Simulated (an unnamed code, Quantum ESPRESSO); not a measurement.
# NaCl (Fm-3m): what a setting does to the phonons, part 6 of 6

Wanted: convergence of the phonon frequencies of NaCl (Fm-3m).

Quantum ESPRESSO 7.5; DFT PBEsol, scalar-relativistic, plane waves, GBRV ultrasoft pseudopotentials.

So far. Step 7 (The LO-TO splitting (1 0 0)): The field moves one mode, from 167 to 255 cm⁻¹; the others stay. Step 19 (The series together: k divisions): The modes lie up to 33.7 cm⁻¹ from the reference run of the series, and 0.00 cm⁻¹ in the run next to it.

The database entry behind the starting cell differs from later determinations by our own check (an axis about 0.4 % short against later determinations), so it need not match the best structure at ambient conditions.

## Step 30: The same in the unnamed code

The same cell goes through another code, with its own cutoff. The potentials differ. Its k mesh is centred on Γ.

This step: DFT PBEsol, scalar-relativistic, plane waves, PseudoDojo norm-conserving pseudopotentials (unnamed code).

The input, input.yaml:

```yaml
crystal:
  lattice:
    - [-2.805004129, 0.0, 2.805004129]
    - [0.0, 2.805004129, 2.805004129]
    - [-2.805004129, 2.805004129, 0.0]
  atoms:
    - { symbol: Na, position: [0.0, 0.0, 0.0] }
    - { symbol: Cl, position: [0.5, 0.5, 0.5] }
kpoints:
  mp_grid: { grid: [8, 8, 8] }
hamiltonian:
  xc: pbesol
  pseudopotentials: { kind: nc, accuracy: standard }
scf:
  occupations: { method: fixed }
output:
  eigenvalues: true
phonons:
  method: dfpt
  dielectric: true
  rigid_motions: translations
```

Command:

```bash
> dft run input.yaml --threads 2 --pin off --max-ram 4096MiB --backend cpu --events-out ev --progress --plain --runs-dir out
```

Numbers of over 12 decimals in the logs are rounded to 6 here.

The program printed:

```text
Engine: dft, x86_64-unknown-linux-gnu
Pseudopotentials: kind: nc
Pseudopotential: Na, nc, valence charge 9, recommended cutoff 1197.300995 eV (normal), Na.nc.paw (PseudoDojo's, or run here from an input of PseudoDojo's; its table is named by hamiltonian.pseudopotentials.accuracy)
Pseudopotential: Cl, nc, valence charge 7, recommended cutoff 789.130201 eV (normal), Cl.nc.paw (PseudoDojo's, or run here from an input of PseudoDojo's; its table is named by hamiltonian.pseudopotentials.accuracy)
Functional definition: PBEsol
  exchange = pbesol_x
  correlation = pbesol_c
Crystal: 2 atoms, lattice volume = 44.140 Å³
Basis set: ecut = 1197.300995 eV, 4111 PW (Γ), exchange–correlation on 90×90×90 points (8 copies of the dense FFT grid, shifted against one another)
Bands: 12, of which v1, the nominal top of the filled ones, is band 8 counted from 1 (7 counted from 0)
Symmetry: 48 space group operations
k-points: 59 of 512 (irreducible under 8 space group operations, time reversal used)
Non-local potential: Na, projectors of the file, l = 0: 2, l = 1: 2
Non-local potential: Cl, projectors of the file, l = 0: 2, l = 1: 2, l = 2: 2
Initial density: superposition of atomic densities (chi_scale 0.1, normalization cell, long waves kept (reshape's long-wave potential 0.00 eV rms))
Initial wavefunctions: pseudopotential atomic-orbital guess
Functional: x = pbesol(κ = 0.804, μ = 0.123457), c = pbesol(β = 0.046)
SCF iter   1: F=—  HF=-1691.640465 eV  |F-HF|=—  |Δ(HF+E_count)|=         —  Δρ=8.67e-2  dr2=2.31e0  ethr=3.10e-3  ⟨swp⟩=5.0  Hψ=3876  notcnv=0  defer=63
preconditioner: auto → none  [insulator: Δε(μ)=3.854 eV  Ē_g=12.636 eV  n_scr=14 (ndim 8)  ℏωp=15.8 eV  f_vac=0.000  ε∞_Penn≈2.6]
SCF iter   2: F=—  HF=-1690.504898 eV  |F-HF|=—  |Δ(HF+E_count)|=    1.14e0  Δρ=1.71e-2  dr2=1.19e-1  ethr=3.10e-3  ⟨swp⟩=3.0  Hψ=2052  notcnv=0  defer=61
SCF iter   3: F=—  HF=-1690.464277 eV  |F-HF|=—  |Δ(HF+E_count)|=   4.06e-2  Δρ=8.33e-3  dr2=1.27e-2  ethr=7.44e-4  ⟨swp⟩=2.9  Hψ=1293  notcnv=0  defer=114
SCF iter   4: F=—  HF=-1690.462914 eV  |F-HF|=—  |Δ(HF+E_count)|=   1.36e-3  Δρ=2.04e-3  dr2=1.04e-3  ethr=7.92e-5  ⟨swp⟩=3.5  Hψ=1148  notcnv=0  defer=115
SCF iter   5: F=—  HF=-1690.463192 eV  |F-HF|=—  |Δ(HF+E_count)|=   2.78e-4  Δρ=2.24e-4  dr2=1.61e-5  ethr=6.49e-6  ⟨swp⟩=2.0  Hψ=1059  notcnv=0  defer=114
SCF iter   6: F=—  HF=-1690.463201 eV  |F-HF|=—  |Δ(HF+E_count)|=   8.71e-6  Δρ=3.67e-5  dr2=6.25e-7  ethr=1.00e-7  ⟨swp⟩=2.1  Hψ=1040  notcnv=0  defer=114
SCF iter   7: F=—  HF=-1690.463153 eV  |F-HF|=—  |Δ(HF+E_count)|=   4.71e-5  Δρ=6.23e-6  dr2=1.21e-8  ethr=3.91e-9  ⟨swp⟩=2.4  Hψ=971  notcnv=0  defer=69
SCF iter   8: F=-1690.463153 eV  HF=-1690.463153 eV  |F-HF|=6.32e-11  |Δ(HF+E_count)|=   2.14e-9  Δρ=8.01e-7  dr2=9.79e-11  ethr=1.00e-12  ⟨swp⟩=10.3  Hψ=6098  notcnv=0
SCF 1 converged in 8 iterations: F = -1690.463153 eV  dr2 = 9.79e-11
DFPT response loops at Γ: preconditioner auto → none (the input reference at scf.mixing.eps_inf says where Resta's filter doesn't serve); β = 0.50; Broyden in place of MSR1
SCF converged after 8 iterations
Free energy (F): -1690.463153 eV
Harris-Foulkes:  -1690.463153 eV  (|F-HF|=6.32e-11)
Internal energy: -1690.463153 eV  (E = F + TS)
E sigma→0 (E₀):  -1690.463153 eV
Fermi energy:    1.124496 eV
--- Per-component energies (eV) ---
  E_band       = -233.074436
  E_kinetic    = 909.158250
  E_local      = -1568.746425  (includes V_loc(G=0)·N_el)
  E_nonlocal   = -342.659095
  E_hartree    = 558.838712
  E_xc         = -305.896162
  E_vxc        = -348.504839  (∫ρ·V_xc dr)
  E_ewald      = -941.158433
  E_smearing   = -0.000000  (= −TS)
  E_closure    = 0.000000  (closes the sum)
  Σ components = -1690.463153   (vs F -1690.463153, Δ=0.00e0)
--- Band table (eV; the first three rows and the last of 59) ---
  k-point 0: bands = [... 4 lower, -11.5520, 1.1245, 1.1245, 1.1245, 6.1199, 12.0537, 12.0537, 12.0537]
  k-point 1: bands = [... 4 lower, -11.5021, 0.7349, 1.0817, 1.0817, 6.6299, 11.5116, 12.2478, 12.2478]
  k-point 2: bands = [... 4 lower, -11.3782, -0.0276, 0.9818, 0.9818, 7.6045, 10.9812, 12.3469, 12.3469]
  k-point 58: bands = [... 4 lower, -11.1433, -0.6205, 0.4998, 0.4998, 8.5834, 8.9767, 12.3653, 15.8884]
--- Phonons (Γ-DFPT): 2 representative perturbations + reference, on 59 of 512 k-points (Σ response iterations 6) ---
  k mesh reduced under 8 symmetry operations, with k and −k counted as one. Each operation leaves every solved perturbation unchanged. A smaller set is not considered because the run solves the response to a homogeneous field
  ASR residual: 1.166e-2 → 0.000e0 eV/Å²; symmetrization residual: 1.227e-5 eV/Å²
  ASR residual per site (eV/Å²): 1.17e-2 2.88e-4
  Γ frequencies (cm⁻¹): 0.00 0.00 0.00 165.16 165.16 165.16
  ε∞ (high-frequency dielectric tensor):
        2.568648     0.000000     0.000000
        0.000000     2.568648     0.000000
        0.000000    -0.000000     2.568648
  ε⁰ (static dielectric tensor: ions relaxed, cell fixed):
        6.077194     0.000000     0.000000
        0.000000     6.077194     0.000000
       -0.000000    -0.000000     6.077194
  ε⁰ − ε∞ (ionic part):
        3.508546     0.000000    -0.000000
        0.000000     3.508546     0.000000
       -0.000000     0.000000     3.508546
  softest optical mode at Γ: 165.16 cm⁻¹; the repairs (sum rule, projections) moved no ω² at Γ by more than (11.78 cm⁻¹)²
  Born effective charges Z* (e; rows j = field, columns β = displacement):
    site 0:
         1.09418   -0.00000   -0.00000
         0.00000    1.09418    0.00000
         0.00000    0.00000    1.09418
    site 1:
        -1.09418    0.00000    0.00000
        -0.00000   -1.09418    0.00000
         0.00000   -0.00000   -1.09418
  Z* charge neutrality: 1.399e-4 e pre-enforcement
  k-mesh period / interband length: 31.7 Å / 1.31 Å = 24.22 at k = (0.0000, 0.0000, 0.0000), direct gap 4.995 eV — 14 or more, which is no proof of convergence
  optical modes at Γ without the LO–TO term, one row a degenerate level:
      ω (cm⁻¹)  modes    IR ((D/Å)²/amu)
        165.16      3             5.9418
  optical modes at Γ + LO–TO along q̂ = [1.0000, 0.0000, 0.0000]:
      ω (cm⁻¹)  modes    IR ((D/Å)²/amu)
        165.16      2             3.9612
        254.04      1             1.9806
  optical modes at Γ + LO–TO along q̂ = [0.0000, 1.0000, 0.0000]:
      ω (cm⁻¹)  modes    IR ((D/Å)²/amu)
        165.16      2             3.9612
        254.04      1             1.9806
  optical modes at Γ + LO–TO along q̂ = [0.0000, 0.0000, 1.0000]:
      ω (cm⁻¹)  modes    IR ((D/Å)²/amu)
        165.16      2             3.9612
        254.04      1             1.9806
```

The job ended after 19 s (2 threads of Intel Xeon Platinum 8488C (Sapphire Rapids), shared host; peak memory 0.84 GiB; 37 s of CPU time).

Read from the output:

```yaml
gap_on_the_k_mesh: 4.995 eV
volume_per_atom: 22.07 Å³
sum_rule_residual_before_enforcement: 0.01166 eV/Å²
miss_of_the_charge_sum_rule: 1.40e-4 e
highest_optical_zone_centre_mode_no_lo_to_term: 165.2 cm⁻¹
lowest_optical_zone_centre_mode: 165.2 cm⁻¹
largest_born_charge_in_size_third_of_the_trace: 1.094 e
mean_static_dielectric_constant: 6.077
highest_mode_moved_by_the_lo_to_term: 254.0 cm⁻¹
```

Transverse modes. Infrared lines, with heights relative to the strongest:

| position (cm⁻¹) | label | IR intensity ((D/Å)²/amu), degenerate modes summed, relative |
| --- | --- | --- |
| 165 | T1u | 100 |

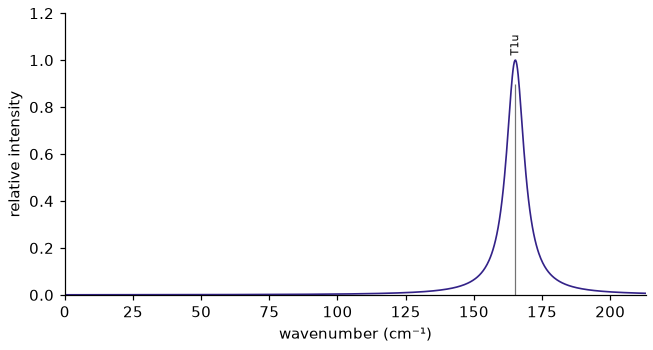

The infrared spectrum, broadened with Lorentzians of width 8 cm⁻¹; bars mark the lines.

## Step 31: The two compared: QE GBRV and the unnamed code, PseudoDojo

Worked out from the results:

* root-mean-square difference: 1.66 cm⁻¹
* largest difference: 1.66 cm⁻¹

Frequencies side by side, by row:

| q (reciprocal lattice) | mode | QE GBRV (cm⁻¹) | unnamed code, PseudoDojo (cm⁻¹) |
| --- | --- | --- | --- |
| 0 0 0 | 1 | 0 | 0 |
| 0 0 0 | 2 | 0 | 0 |
| 0 0 0 | 3 | 0 | 0 |
| 0 0 0 | 4 | 166.8 | 165.2 |
| 0 0 0 | 5 | 166.8 | 165.2 |
| 0 0 0 | 6 | 166.8 | 165.2 |

The two runs side by side. Further quantities:

| quantity | QE GBRV | unnamed code, PseudoDojo |
| --- | --- | --- |
| mean ε∞ | 2.569 | 2.569 |
| largest Born charge in size (e; the first before, the second after the charge sum rule) | 1.095 | 1.094 |
| summed IR intensity ((D/Å)²/amu) | 5.95 | 5.942 |

At the zone centre the largest difference (acoustic modes at Γ apart) is 1.0 % of the highest mode.

## Step 32: Results

```json
{
 "space group after relaxation": "Fm-3m",
 "volume per atom": "22.1 Å³",
 "gap on the k-mesh": "4.99 eV",
 "highest optical zone-centre mode (no LO-TO term)": "166.8 cm⁻¹",
 "highest mode moved by the LO-TO term": "255.2 cm⁻¹",
 "mean high-frequency dielectric constant": "2.57",
 "largest Born charge in size (third of the trace)": "1.09 e",
 "mean static dielectric constant": "6.01",
 "imaginary optical modes at the zone centre (no q mesh in this session from this program)": "none",
 "shift between the two tightest values of k divisions": "0 cm⁻¹",
 "largest difference from the unnamed code, PseudoDojo": "1.66 cm⁻¹"
}
```

What this shows: Over the series in V/V0 the highest listed mode runs from 201.6 to 230.9 cm⁻¹. The step to the tightest k divisions moves no mode (acoustic ones at Γ apart) by more than 0.05 cm⁻¹, and from k divisions 4 on these modes hold within 1 cm⁻¹ of the tightest run. Over the series in k divisions the highest listed mode runs from 215.1 to 215.9 cm⁻¹. At the PBEsol level the optical modes of NaCl (Fm-3m) at the zone centre (no LO-TO term) lie at 167 cm⁻¹. Along the directions run, the highest mode that the macroscopic field moves lies at 255 cm⁻¹. Lattice motion raises the mean dielectric constant from 2.569 to 6.013. The Born charge of Na is 1.095 e against a formal charge of +1, close to the ionic value. The Lyddane-Sachs-Teller relation holds: (ωLO/ωTO)² is 2.34 and ε₀/ε∞ is 2.34. QE GBRV and the unnamed code, PseudoDojo differ by 1.7 cm⁻¹ in the root mean square and by 1.7 cm⁻¹ at most, 1.0 % of the highest mode compared (acoustic modes at Γ left out); the two use different potentials, and the cell was not relaxed for the second set. These are harmonic frequencies at zero temperature: anharmonic shifts and linewidths and thermal expansion are left out.

[Host names and launcher messages were left out of these logs when they were recorded.]

[Logs are printed without paths, hosts, clocks, repeated set-up lines and the standing remarks that a program may print on its own settings, such as how far it seeks lower states.]

[Hosts, paths, dates, database ids (printed as entryN), source tags and the programs' standing remarks are cut or masked in the printed files.]
